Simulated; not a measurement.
# Ti$_{3}$Al: single-point calculation

- system: Ti$_{3}$Al (Fm-3m, 8 atoms in the cell)
- method: DFT r2SCAN, scalar-relativistic, plane waves, PAW, spin-polarised

The structure derives from a Materials Project entry. It belongs to a series of runs on one base structure; here: the relaxed cell repeated 2 times. Figures and captions count atoms from 1; the log counts them from 0 in places.

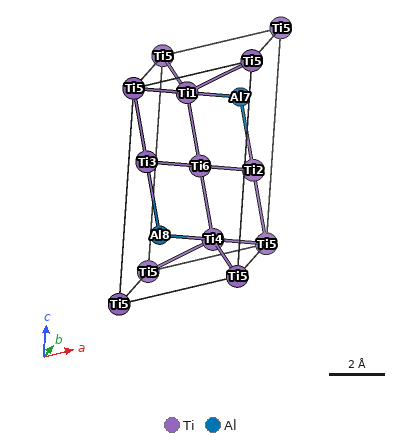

The structure (ball-and-stick view of the cell of the calculation, seen slightly off an axis; atoms are numbered from 1 in the order of the input). An atom can appear more than once, as a periodic image. Near neighbours in the periodic cell (some may lie outside the picture): Ti has 4 Al at 2.80 Å and 4 Ti at 2.80 Å; Ti has 8 Ti at 2.80 Å; Al has 8 Ti at 2.80 Å.

Summary:

| quantity | value |
| --- | --- |
| outcome | converged |
| space group (tolerance 0.01 Å) | Fm-3m (225) |
| electrons treated | 78 |
| free energy | −16108.9879 eV |
| Fermi energy | 11.992 eV |
| gap on the k-point mesh | none (metallic) |
| net moment of the cell | 4.91 μB |
| integrated absolute moment | 5.42 μB |
| pressure | 0.01 GPa |
| largest force (length of the vector) | under 0.001 eV/Å |
| hardware | 2 threads of Intel Xeon @ 2.50GHz (Skylake/Cascade Lake), 16 GiB of memory available, shared host |
| wall time | 4.9 min (CPU time 9.5 min) |
| peak memory | 2.3 GiB |

The electronic state found may not be the lowest one. Warnings of the run: the state was not tested for a lower one.

Input file:
```yaml
crystal:
  lattice:
    - [0.0, -3.2303620199, -3.2303620199]
    - [-3.2303620199, 0.0, -3.2303620199]
    - [3.2303620199, 3.2303620199, -6.4607240399]
  atoms:
    - { symbol: Ti, position: [0.375, 0.375, 0.875], spin: 0.3 }
    - { symbol: Ti, position: [0.875, 0.875, 0.375], spin: 0.3 }
    - { symbol: Ti, position: [0.125, 0.125, 0.625], spin: 0.3 }
    - { symbol: Ti, position: [0.625, 0.625, 0.125], spin: 0.3 }
    - { symbol: Ti, position: [0.0, 0.0, 0.0], spin: 1.5 }
    - { symbol: Ti, position: [0.5, 0.5, 0.5], spin: 1.5 }
    - { symbol: Al, position: [0.75, 0.75, 0.75] }
    - { symbol: Al, position: [0.25, 0.25, 0.25] }
basis:
  ecutwfc: 500
kpoints:
  mp_grid: { grid: [12, 12, 12] }
hamiltonian:
  xc: r2scan
scf:
  occupations: { method: gaussian, width: 0.15 }
output:
  forces: true
  stress: true
  eigenvalues: true
  populations: true
magnetization:
  spin_polarized: true
```

Launched with:
```bash
dft run input.yaml --threads 2 --pin off --max-ram 5120MiB --backend cpu --events-out ev --progress --plain --runs-dir out
```

What the program printed:
```
Engine: dft, x86_64-unknown-linux-gnu
Pseudopotentials: kind: paw
Pseudopotential: Ti, paw, valence charge 12, recommended cutoff 500 eV (meta_gga), Ti.paw
Pseudopotential: Al, paw, valence charge 3, recommended cutoff 500 eV (meta_gga), Al.paw
Functional definition: r2SCAN
  parameter k0 = 0.174
  parameter k1 = 0.065
  parameter a1 = 4.9479
  exchange = r2scan_x(k0 = k0, k1 = k1, a1 = a1)
  correlation = r2scan_c
Crystal: 8 atoms, lattice volume = 134.838 Å³
Basis set: ecut = 500 eV, 3405 PW (Γ), exchange–correlation on 144×144×240 points (64 copies of the dense FFT grid, shifted against one another)
Bands: 50, of which v1, the nominal top of the filled ones, is band 39 counted from 1 (38 counted from 0)
Symmetry: 24 space group operations
Space group: Fm-3m (ITA 225), of the structure as read, at distance tolerance 5.1e-5 Å
Magnetic group: BNS 225.116 (UNI 1618), of the structure as read, at distance tolerance 5.1e-5 Å
k-points: 189 of 1728
Non-local potential: Ti, projectors of the file, l = 0: 3, l = 1: 2, l = 2: 3, l = 3: 1
Non-local potential: Al, projectors of the file, l = 0: 2, l = 1: 2, l = 2: 1
PAW form: soft (Blöchl's): semilocal exchange-correlation on the pseudo side does not see the compensation charge
PAW frozen core: Ti, regenerated for the run's functional (the file was generated under x = pbe(κ = 0.804, μ = 0.2195149727645171), c = pbe(β = 0.06672455060314922))
PAW frozen core: Al, regenerated for the run's functional (the file was generated under x = pbe(κ = 0.804, μ = 0.2195149727645171), c = pbe(β = 0.06672455060314922))
PAW one-centre angular grid: Ti, 590 points (default); XC on 160 Gauss nodes
PAW one-centre angular grid: Al, 302 points (default); XC on 160 Gauss nodes
Initial density: superposition of atomic densities (chi_scale 0.1, normalization cell)
Starting moments: Σ|m| = 4.2 μB on 6 of 8 sites
Initial wavefunctions: pseudopotential atomic-orbital guess
Functional: x = r2scan, c = r2scan; τ floored in thin density (d = 2e-4 eV/Å³)
SCF iter   1: F=—  HF=-16109.627986 eV  |F-HF|=—  |Δ(HF+E_count)|=         —  Δρ=3.62e-2 (↑3.62e-2 ↓2.37e-2)  dr2=4.51e0  dr2_τ=3.38e-2  dr2_m=2.15e-1  M=3.951 μB ∫|m|=4.038 μB  β_m=1.00  ethr=3.10e-3  ⟨swp⟩=5.6  Hψ=74194  notcnv=0
Mixer restart at iter 1: flushing history
preconditioner: auto → Kerker (q_TF=auto, 2.490 Å⁻¹)  [metal: Δε(μ)=0.000 eV  Ē_g=4.002 eV  σ=0.150 eV  W_gap=0.00  n_scr=28 (ndim 8)  ℏωp=17.5 eV  f_vac=0.000  D(μ)=9.99/eV (n_scr^D=110)]
spin=Collinear: Kerker preconditioning applied to the charge; magnetization (m = ρ↑ − ρ↓) channel mixes plain (no charge-response kernel on spin).
SCF iter   2: F=—  HF=-16109.053995 eV  |F-HF|=—  |Δ(HF+E_count)|=   5.74e-1  Δρ=1.84e-2 (↑1.64e-2 ↓1.84e-2)  dr2=1.66e0  dr2_τ=6.18e-3  dr2_m=2.76e-2  M=4.465 μB ∫|m|=4.650 μB  β_m=0.93  ethr=3.10e-3  ⟨swp⟩=3.9  Hψ=39532  notcnv=0  defer=790  κ⁻¹=1.0e0(r=1)
SCF iter   3: F=—  HF=-16108.613040 eV  |F-HF|=—  |Δ(HF+E_count)|=   4.41e-1  Δρ=7.77e-3 (↑6.50e-3 ↓7.77e-3)  dr2=2.39e-1  dr2_τ=1.94e-3  dr2_m=4.97e-3  M=4.951 μB ∫|m|=5.292 μB  β_m=1.00  ethr=2.12e-3  ⟨swp⟩=3.4  Hψ=33723  notcnv=0  defer=791  κ⁻¹=9.4e-2(r=2)
SCF iter   4: F=—  HF=-16108.848567 eV  |F-HF|=—  |Δ(HF+E_count)|=         —  Δρ=4.84e-3 (↑4.80e-3 ↓4.84e-3)  dr2=1.23e-1  dr2_τ=8.53e-4  dr2_m=8.93e-4  M=5.101 μB ∫|m|=5.474 μB  β_m=1.00  ethr=3.07e-4  ⟨swp⟩=2.2  Hψ=24489  notcnv=0  defer=844
Mixer restart at iter 4: flushing history
SCF iter   5: F=—  HF=-16108.921654 eV  |F-HF|=—  |Δ(HF+E_count)|=   7.31e-2  Δρ=3.82e-3 (↑3.74e-3 ↓3.82e-3)  dr2=8.25e-2  dr2_τ=4.98e-4  dr2_m=1.72e-4  M=5.084 μB ∫|m|=5.471 μB  β_m=1.00  ethr=1.58e-4  ⟨swp⟩=1.0  Hψ=18995  notcnv=0  defer=847  κ⁻¹=1.0e0(r=1)
SCF iter   6: F=—  HF=-16108.978530 eV  |F-HF|=—  |Δ(HF+E_count)|=   5.69e-2  Δρ=1.06e-3 (↑1.06e-3 ↓8.89e-4)  dr2=3.40e-3  dr2_τ=6.98e-5  dr2_m=4.30e-4  M=4.937 μB ∫|m|=5.400 μB  β_m=1.00  ethr=1.06e-4  ⟨swp⟩=2.5  Hψ=31581  notcnv=0  defer=848  κ⁻¹=5.8e-3(r=2)
SCF iter   7: F=—  HF=-16108.979257 eV  |F-HF|=—  |Δ(HF+E_count)|=   7.27e-4  Δρ=5.21e-4 (↑5.08e-4 ↓5.21e-4)  dr2=8.82e-4  dr2_τ=2.46e-5  dr2_m=8.17e-6  M=4.890 μB ∫|m|=5.355 μB  β_m=1.00  ethr=4.36e-6  ⟨swp⟩=2.1  Hψ=25363  notcnv=0  defer=848  κ⁻¹=1.4e-3(r=3)
SCF iter   8: F=—  HF=-16108.985941 eV  |F-HF|=—  |Δ(HF+E_count)|=   6.68e-3  Δρ=2.35e-4 (↑2.35e-4 ↓2.24e-4)  dr2=1.90e-4  dr2_τ=4.88e-6  dr2_m=1.60e-6  M=4.891 μB ∫|m|=5.344 μB  β_m=1.00  ethr=1.13e-6  ⟨swp⟩=2.0  Hψ=30370  notcnv=0  defer=848  κ⁻¹=7.5e-4(r=4)
SCF iter   9: F=—  HF=-16108.987867 eV  |F-HF|=—  |Δ(HF+E_count)|=   1.93e-3  Δρ=1.10e-4 (↑9.02e-5 ↓1.10e-4)  dr2=2.69e-5  dr2_τ=7.83e-7  dr2_m=3.22e-6  M=4.902 μB ∫|m|=5.349 μB  β_m=1.00  ethr=2.43e-7  ⟨swp⟩=2.0  Hψ=30685  notcnv=0  defer=848  κ⁻¹=1.7e-4(r=5)
SCF iter  10: F=—  HF=-16108.987919 eV  |F-HF|=—  |Δ(HF+E_count)|=   5.21e-5  Δρ=7.44e-5 (↑6.28e-5 ↓7.44e-5)  dr2=1.74e-5  dr2_τ=3.32e-7  dr2_m=5.39e-7  M=4.909 μB ∫|m|=5.355 μB  β_m=1.00  ethr=3.44e-8  ⟨swp⟩=2.0  Hψ=24688  notcnv=0  defer=848  κ⁻¹=1.8e-5(r=6)
SCF iter  11: F=—  HF=-16108.987935 eV  |F-HF|=—  |Δ(HF+E_count)|=   1.65e-5  Δρ=2.94e-5 (↑2.94e-5 ↓1.67e-5)  dr2=1.64e-6  dr2_τ=2.78e-8  dr2_m=3.78e-7  M=4.916 μB ∫|m|=5.362 μB  β_m=1.00  ethr=2.22e-8  ⟨swp⟩=3.0  Hψ=36555  notcnv=0  defer=848  κ⁻¹=3.4e-6(r=7)
SCF iter  12: F=—  HF=-16108.987934 eV  |F-HF|=—  |Δ(HF+E_count)|=   1.48e-6  Δρ=1.24e-5 (↑1.24e-5 ↓1.14e-5)  dr2=2.45e-7  dr2_τ=1.00e-8  dr2_m=1.06e-7  M=4.916 μB ∫|m|=5.362 μB  β_m=1.00  ethr=2.11e-9  ⟨swp⟩=2.0  Hψ=24869  notcnv=0  defer=848  κ⁻¹=1.1e-6(r=8)
SCF iter  13: F=—  HF=-16108.987936 eV  |F-HF|=—  |Δ(HF+E_count)|=   2.30e-6  Δρ=8.69e-6 (↑7.65e-6 ↓8.69e-6)  dr2=1.07e-7  dr2_τ=5.66e-9  dr2_m=4.68e-8  M=4.915 μB ∫|m|=5.360 μB  β_m=1.00  ethr=3.14e-10  ⟨swp⟩=2.1  Hψ=33293  notcnv=0  defer=848  κ⁻¹=2.4e-7(r=8)
SCF iter  14: F=—  HF=-16108.987937 eV  |F-HF|=—  |Δ(HF+E_count)|=   6.54e-7  Δρ=4.91e-6 (↑4.05e-6 ↓4.91e-6)  dr2=5.14e-8  dr2_τ=1.43e-9  dr2_m=9.51e-9  M=4.914 μB ∫|m|=5.360 μB  β_m=1.00  ethr=1.37e-10  ⟨swp⟩=2.0  Hψ=34020  notcnv=0  defer=848  κ⁻¹=3.7e-6(r=8)
SCF iter  15: F=—  HF=-16108.987937 eV  |F-HF|=—  |Δ(HF+E_count)|=   4.04e-7  Δρ=1.01e-6 (↑1.01e-6 ↓9.10e-7)  dr2=1.71e-9  dr2_τ=4.20e-11  dr2_m=1.81e-10  M=4.913 μB ∫|m|=5.359 μB  β_m=1.00  ethr=6.59e-11  ⟨swp⟩=2.2  Hψ=34155  notcnv=0  defer=848  κ⁻¹=9.4e-6(r=8)
SCF iter  16: F=-16108.987937 eV  HF=-16108.987937 eV  |F-HF|=3.04e-8  |Δ(HF+E_count)|=   2.90e-8  Δρ=1.44e-6 (↑1.21e-6 ↓1.44e-6)  dr2=1.86e-9  dr2_τ=1.02e-10  dr2_m=1.59e-9  M=4.913 μB ∫|m|=5.359 μB  ethr=2.19e-12  ⟨swp⟩=9.5  Hψ=70706  notcnv=0
SCF 1 converged in 16 iterations: F = -16108.987937 eV  dr2 = 1.86e-9
  greatest PAW one-centre occupation: 1.001 electrons in one spin orbital (limit 2), on the Ti atom at site 3 (counted from 0), in its partial waves of l = 1
```

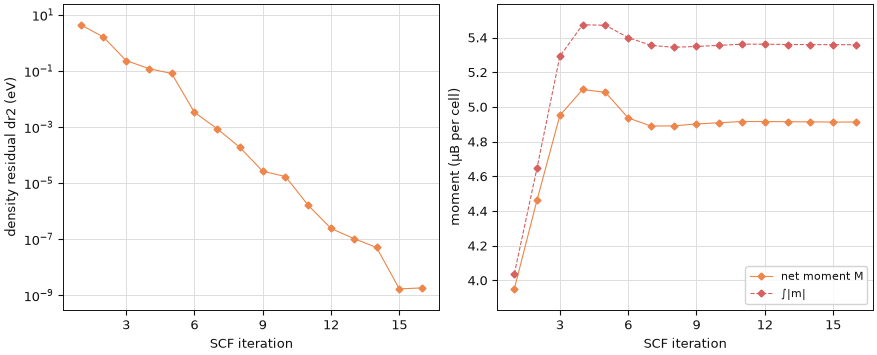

Convergence of the self-consistent field: density residual dr2 and magnetic moment against the SCF iteration. The residual falls almost steadily, with no more than small rises. The net moment goes from 4.0 to 4.9 μB per cell.

```
this state was not tested for a lower state beside it, because the mixer in use, unlike msr1, does not test its closes by its own steps (another_mixer; see scf.mixing.algorithm and scf.lower_state_search)
SCF converged after 16 iterations
Magnetization: 4.9131 μB (41.4566 up, 36.5434 down)
Absolute magnetization: 5.4245 μB (∫|ρ↑−ρ↓|, with the PAW one-centre terms)
Spin contamination: 0.4374 ħ² per cell (⟨S²⟩ above its minimum at these occupations)
Per-site moments (μB) at R_I (Å): [(0.28488200959996374, 1.1539999237206897), (0.28488200959996357, 1.1539999237206895), (0.28488200959996374, 1.1539999237206897), (0.2848820095999637, 1.1539999237206897), (1.3537285483916346, 1.1539999237206897), (1.353728548391634, 1.1539999237206895), (-0.056960975542002835, 1.1539999237206897), (-0.05696097554200301, 1.1539999237206897)]
Free energy (F): -16108.987937 eV
Harris-Foulkes:  -16108.987937 eV  (|F-HF|=3.04e-8)
Internal energy: -16108.910344 eV  (E = F + TS)
E sigma→0 (E₀):  -16108.949140 eV
Entropy (-TS):   -0.077594 eV (-9.699 meV/atom)
Fermi energy:    11.991708 eV
--- Per-component energies (eV) ---
  E_band       = -1061.525879
  E_kinetic    = 1684.885398
  E_local      = -5621.559244  (includes V_loc(G=0)·N_el)
  E_nonlocal   = 68.112547
  E_hartree    = 2351.547252
  E_xc         = -632.397133
  E_vxc        = -861.447786  (∫ρ·V_xc dr)
  E_paw        = -7290.139345  (= ΣΔE_a)
  E_vpaw       = -1092.244613  (= ΣTr[D̂ρ^β])
  E_aug_tail   = 0.000529  (compensation charges beyond the density's cutoff)
  E_vtau       = 57.632110  (kinetic-family band-sum trace: ∫τ·v_τ [+ j·A + Jᵃ·Aᵃ] dr)
  E_ewald      = -6667.719387
  E_core_change = -1.640959  (= ΣΔE_core)
  E_smearing   = -0.077594  (= −TS)
  E_closure    = 0.000000  (closes the sum)
  Σ components = -16108.987937   (vs F -16108.987937, Δ=0.00e0)
--- Forces (eV/Å), atoms counted from 1 ---
  atom   1  Ti     0.00015746     0.00015746    -0.00015746
  atom   2  Ti     0.00015746     0.00015746    -0.00015746
  atom   3  Ti    -0.00015746    -0.00015746     0.00015746
  atom   4  Ti    -0.00015746    -0.00015746     0.00015746
  atom   5  Ti    -0.00000000    -0.00000000    -0.00000000
  atom   6  Ti     0.00000000     0.00000000    -0.00000000
  atom   7  Al     0.00000000     0.00000000    -0.00000000
  atom   8  Al    -0.00000000     0.00000000     0.00000000
  max |Σ_I F_I| component: 3.82e-17 eV/Å
--- Stress (GPa, compression-positive) ---
        0.009774       0.001765      -0.001765
        0.001765       0.009774      -0.001765
       -0.001765      -0.001765       0.009774
  P = ⅓ Tr σ = 0.0098 GPa (0.098 kbar)
--- Band table (eV; the first three rows and the last of 378) ---
  k-point 0 ↑: bands = ["-47.2608", "-47.2023", "-47.1610", "-47.1428", "-47.1032", "-47.0625", "-22.6402", "-22.6402", "-22.5916", "-22.5744", "-22.5744", "-22.5743", "-22.4312", "-22.4312", "-22.4309", "-22.3789", "-22.3769", "-22.3769", "-22.2135", "-22.1674", "-22.1674", "-22.1672", "-22.1566", "-22.1566", "3.8352", "6.1339", "7.2264", "9.9222", "9.9222", "9.9765", "9.9765", "9.9766", "10.1963", "10.1963", "10.9896", "11.0771", "11.0771", "11.2280", "11.2281", "11.2281", "11.6264", "11.6264", "12.5326", "12.8979", "12.8979", "14.1668", "14.1668", "14.1670", "14.5700", "14.5700"]
  k-point 1 ↑: bands = ["-47.2601", "-47.2041", "-47.1601", "-47.1430", "-47.1023", "-47.0631", "-22.6394", "-22.6394", "-22.5929", "-22.5768", "-22.5760", "-22.5760", "-22.4298", "-22.4298", "-22.4267", "-22.3775", "-22.3775", "-22.3761", "-22.2148", "-22.1693", "-22.1673", "-22.1673", "-22.1568", "-22.1568", "3.8571", "6.0096", "7.3623", "9.9185", "9.9185", "9.9491", "9.9532", "9.9532", "10.2369", "10.2369", "10.9683", "11.0714", "11.0714", "11.2173", "11.2259", "11.2259", "11.6060", "11.6060", "12.5823", "12.9223", "12.9223", "14.1240", "14.1453", "14.1453", "14.5886", "14.5886"]
  k-point 2 ↑: bands = ["-47.2580", "-47.2089", "-47.1578", "-47.1434", "-47.0998", "-47.0647", "-22.6368", "-22.6368", "-22.5964", "-22.5833", "-22.5805", "-22.5805", "-22.4257", "-22.4257", "-22.4150", "-22.3794", "-22.3794", "-22.3687", "-22.2181", "-22.1751", "-22.1668", "-22.1668", "-22.1574", "-22.1574", "3.9226", "5.7407", "7.6645", "9.8684", "9.9081", "9.9081", "9.9114", "9.9114", "10.3300", "10.3300", "10.9183", "11.0553", "11.0553", "11.1836", "11.2202", "11.2202", "11.5482", "11.5482", "12.7132", "12.9926", "12.9926", "14.0087", "14.0829", "14.0829", "14.6412", "14.6412"]
  k-point 188 ↓: bands = ["-46.8609", "-46.8609", "-46.8606", "-46.8606", "-45.6637", "-45.6637", "-22.1842", "-22.1842", "-22.1495", "-22.1495", "-22.1163", "-22.1163", "-22.0711", "-22.0711", "-22.0199", "-22.0199", "-21.9971", "-21.9971", "-20.8729", "-20.8729", "-20.8625", "-20.8625", "-20.8493", "-20.8493", "6.4558", "6.4558", "8.6297", "8.6297", "9.0966", "9.0966", "10.3668", "10.3668", "11.0094", "11.0094", "11.8919", "11.8919", "12.2352", "12.2352", "12.8873", "12.8873", "13.0516", "13.0516", "13.1841", "13.1841", "13.3500", "13.3500", "13.7365", "13.7365", "15.0172", "15.0172"]
--- Löwdin populations: 8 sites ---
  site symbol       q [e]    m [muB]
     0     Ti     11.5073     0.3461
     1     Ti     11.5073     0.3461
     2     Ti     11.5073     0.3461
     3     Ti     11.5073     0.3461
     4     Ti     11.6512     1.7295
     5     Ti     11.6512     1.7295
     6     Al      3.9594    -0.0814
     7     Al      3.9594    -0.0814
  spilling = 0.009611 (of n_electrons = 78.000000)
```

File populations.tsv:
```
# site	symbol	l	j	q_up	q_dn
# orbitals = lowdin
# n_electrons = 78.000000
# spilling = 0.009611
0	Ti	0_3S	-	0.945142	0.945103
0	Ti	0_4S	-	0.347810	0.321620
0	Ti	1_3P	-	2.995420	2.991878
0	Ti	2_3D	-	1.638329	1.322008
1	Ti	0_3S	-	0.945142	0.945103
1	Ti	0_4S	-	0.347810	0.321620
1	Ti	1_3P	-	2.995420	2.991878
1	Ti	2_3D	-	1.638329	1.322008
2	Ti	0_3S	-	0.945142	0.945103
2	Ti	0_4S	-	0.347810	0.321620
2	Ti	1_3P	-	2.995420	2.991878
2	Ti	2_3D	-	1.638329	1.322008
3	Ti	0_3S	-	0.945142	0.945103
3	Ti	0_4S	-	0.347810	0.321620
3	Ti	1_3P	-	2.995420	2.991878
3	Ti	2_3D	-	1.638329	1.322008
4	Ti	0_3S	-	0.951991	0.953655
4	Ti	0_4S	-	0.427195	0.375319
4	Ti	1_3P	-	2.993294	2.990584
4	Ti	2_3D	-	2.317849	0.641299
5	Ti	0_3S	-	0.951991	0.953655
5	Ti	0_4S	-	0.427195	0.375319
5	Ti	1_3P	-	2.993294	2.990584
5	Ti	2_3D	-	2.317849	0.641299
6	Al	0_3S	-	0.521931	0.536321
6	Al	1_3P	-	1.417022	1.484076
7	Al	0_3S	-	0.521931	0.536321
7	Al	1_3P	-	1.417022	1.484076
```

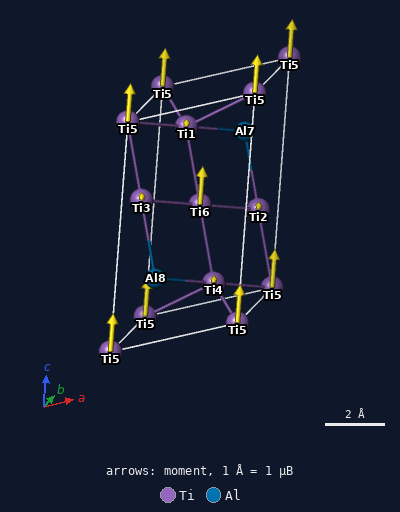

Magnetic moments of the sites as yellow arrows (ball-and-stick view of the cell of the calculation, seen slightly off an axis; atoms are numbered from 1 in the order of the input); small moments hardly show. The run is collinear, so the axis drawn is arbitrary. Site moments: Ti5, Ti6 (1.35 μB); Ti1, Ti2, Ti3, Ti4 (0.28 μB); Al7, Al8 (−0.06 μB). They are counted near the atoms and needn't add up to the moment of the cell.

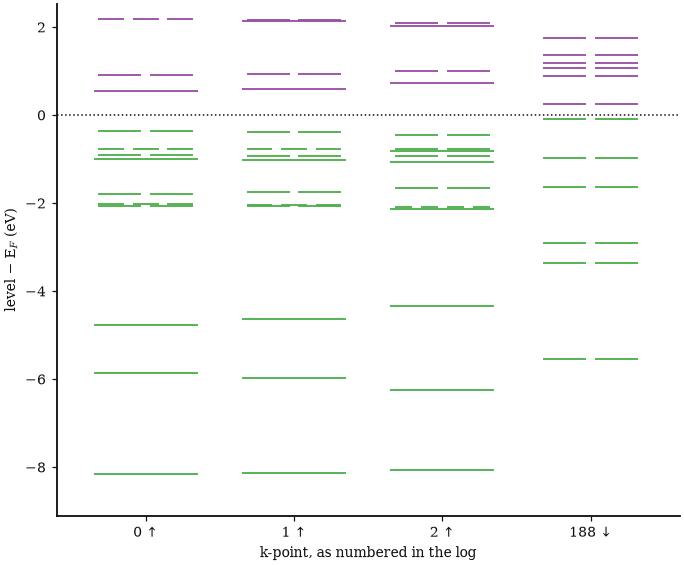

Kohn–Sham levels near the Fermi level (dotted) at the few k-points that the log prints; levels within 0.02 eV of each other stand side by side. The system is metallic on the full mesh.
